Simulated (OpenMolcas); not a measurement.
# Rh³⁺ among point charges: CASSCF and CASPT2 levels and susceptibility

Aim: the splitting of the states of Rh³⁺ in the field of 5 point charges, its lowest levels with spin-orbit coupling and its magnetic susceptibility.

Program: OpenMolcas 26.06. Level of theory: state-averaged CASSCF and CASPT2, spin-orbit coupling by RASSI with atomic mean-field integrals. These are calculated values, not measurements, unless marked.

### 1 What is computed

* Species: Rh³⁺ (rhodium, Z = 45, 42 electrons)
* Basis: ANO-RCC-VTZP [7s6p4d2f1g], 68 functions
* Scalar Hamiltonian: DKH2, point nucleus
* Inactive shells: 1s 2s 2p 3s 3p 3d 4s 4p
* Active space: 6 electrons in 5 orbitals (4d)
* Some configurations of this space: 4d⁶
* Orbitals: optimised for each spin and parity, averaged over all roots

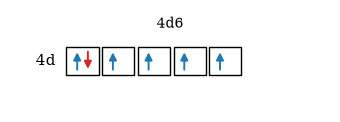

Outer shells as boxes.

The ion sits among 5 point charges of -2 e arranged as a square pyramid (C4v), 1.93 Å from the ion, with the axial distance 2.084 Å.

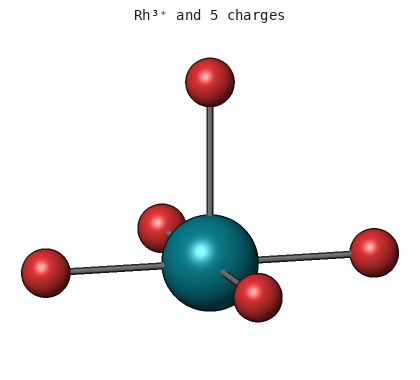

The ion and the point charges (red).

Each step is its own input file, run in one work folder so that later steps find the files of earlier ones. Labels, J, g values, rates, χT and fits are worked out afterwards by a script from the matrices that RASSI stores.

### 2 GATEWAY and SEWARD: basis and integrals

Input file a.inp:

```
&GATEWAY
Coord
1

Rh 0.0 0.0 0.0
Basis=ANO-RCC-VTZP
Group=NoSym
NoMove
AngMom=0.0 0.0 0.0
AMFI
XField
5 Angstrom 0
1.930000 0.000000 0.000000 -2.000000
0.000000 1.930000 0.000000 -2.000000
-1.930000 0.000000 0.000000 -2.000000
0.000000 -1.930000 0.000000 -2.000000
0.000000 0.000000 2.084400 -2.000000
&SEWARD
```

The run is started by

```console
$ OMP_NUM_THREADS=1 MOLCAS_MEM=1689 MOLCAS_PROJECT=a pymolcas a.inp > a.log
```

Standard output:

```text
Basis set label: RH.ANO-RCC...7S6P4D2F1G.

      Electronic valence basis set:
      ------------------
      Associated Effective Charge  45.000000 au
      Associated Actual Charge     45.000000 au
      Nuclear Model: Point charge

      Shell  nPrim  nBasis  Cartesian Spherical Contaminant
         s      21       7        X
         p      18       6        X
         d      13       4                 X
         f       6       2                 X
         g       4       1                 X
                  Relativistic Douglas-Kroll-Hess integrals:
                    - DKH order of Hamiltonian: 2
                    - DKH order of Properties : 0
                  Atomic mean-field integrals
```

### 3 CASSCF: quintets, 5 roots

Input file a.inp:

```
&RASSCF
FileOrb=start.orb
Symmetry=1
Spin=5
nActEl=6 0 0
Inactive=18
Ras2=5
CIRoot=5 5 1
SDav=5
CIMx=300
Iter=120 100
PrWF=0.3
OrbListing=Nothing
MaxOrb=0
>>> COPY $Project.JobIph JOB001
```

start.orb holds the contracted functions of the basis, ordered by shell, or the orbitals of the step before.

Standard output, cut to the lines that bear on the results:

```text
[...]
      Number of active orbitals                  5
[...]
      Spin quantum number                      2.0
[...]
      Active orbitals                            5
[...]
      Number of CSFs                             5
      Number of root(s) required                 5
[...]
      Convergence after 14 iterations
[...]
      Natural orbitals and occupation numbers for root  1
      sym 1:   1.000000   1.000000   2.000000   1.000000   1.000000
      Natural orbitals and occupation numbers for root  2
      sym 1:   1.000000   1.000000   2.000000   1.000000   1.000000
      Natural orbitals and occupation numbers for root  3
      sym 1:   1.000000   2.000000   1.000000   1.000000   1.000000
::    RASSCF root number  1 Total energy:  -4786.77499616
::    RASSCF root number  2 Total energy:  -4786.75489007
::    RASSCF root number  3 Total energy:  -4786.75489007
::    RASSCF root number  4 Total energy:  -4786.71708213
::    RASSCF root number  5 Total energy:  -4786.67554710
```

### 4 CASSCF: triplets, 45 roots

Input file a.inp:

```
&RASSCF
FileOrb=start.orb
Symmetry=1
Spin=3
nActEl=6 0 0
Inactive=18
Ras2=5
CIRoot=45 45 1
SDav=45
CIMx=300
Iter=120 100
PrWF=0.3
OrbListing=Nothing
MaxOrb=0
>>> COPY $Project.JobIph JOB002
```

Standard output, cut to the lines that bear on the results:

```text
[...]
      Number of active orbitals                  5
[...]
      Spin quantum number                      1.0
[...]
      Active orbitals                            5
[...]
      Number of CSFs                            45
      Number of root(s) required                45
[...]
      Convergence after 10 iterations
[...]
      Natural orbitals and occupation numbers for root  1
      sym 1:   1.007230   1.058395   1.906985   1.906985   0.120405
      Natural orbitals and occupation numbers for root  2
      sym 1:   1.964481   0.998700   1.918660   1.013568   0.104592
      Natural orbitals and occupation numbers for root  3
      sym 1:   0.998700   1.964481   1.013568   1.918660   0.104592
::    RASSCF root number  1 Total energy:  -4786.70846174
::    RASSCF root number  2 Total energy:  -4786.70612501
::    RASSCF root number  3 Total energy:  -4786.70612500
[...]
::    RASSCF root number 27 Total energy:  -4786.59787057
::    RASSCF root number 28 Total energy:  -4786.59787057
::    RASSCF root number 29 Total energy:  -4786.59786179
::    RASSCF root number 30 Total energy:  -4786.59328041
```

### 5 Reference wave functions, singlets, 50 roots

Input file a.inp:

```
&RASSCF
FileOrb=start.orb
Symmetry=1
Spin=1
nActEl=6 0 0
Inactive=18
Ras2=5
CIRoot=50 50 1
SDav=50
CIMx=300
Iter=120 100
PrWF=0.3
OrbListing=Nothing
MaxOrb=0
>>> COPY $Project.JobIph JOB003
```

The run is started by

```console
$ OMP_NUM_THREADS=1 MOLCAS_MEM=1689 MOLCAS_PROJECT=a pymolcas a.inp > a.log
```

Standard output, cut to the lines that bear on the results:

```text
[...]
      Number of active orbitals                  5
[...]
      Spin quantum number                      0.0
[...]
      Active orbitals                            5
[...]
      Number of CSFs                            50
      Number of root(s) required                50
[...]
      Convergence after  8 iterations
[...]
      Natural orbitals and occupation numbers for root  1
      sym 1:   1.644369   1.644369   1.285454   1.306663   0.119145
      Natural orbitals and occupation numbers for root  2
      sym 1:   1.925803   1.030346   1.730926   1.030345   0.282581
      Natural orbitals and occupation numbers for root  3
      sym 1:   1.122567   1.838866   1.839895   1.050568   0.148104
::    RASSCF root number  1 Total energy:  -4786.66289981
::    RASSCF root number  2 Total energy:  -4786.65867854
::    RASSCF root number  3 Total energy:  -4786.65757613
[...]
::    RASSCF root number 27 Total energy:  -4786.56581028
::    RASSCF root number 28 Total energy:  -4786.56581028
::    RASSCF root number 29 Total energy:  -4786.56466361
::    RASSCF root number 30 Total energy:  -4786.54434216
```

(Part 1 of 2 ends here.)

Timing: of two timed runs behind this, the shorter needed 25 s of wall time and the longer 28 s, on one thread of Arm Neoverse V2. The hosts were shared with other jobs, which can slow a run.
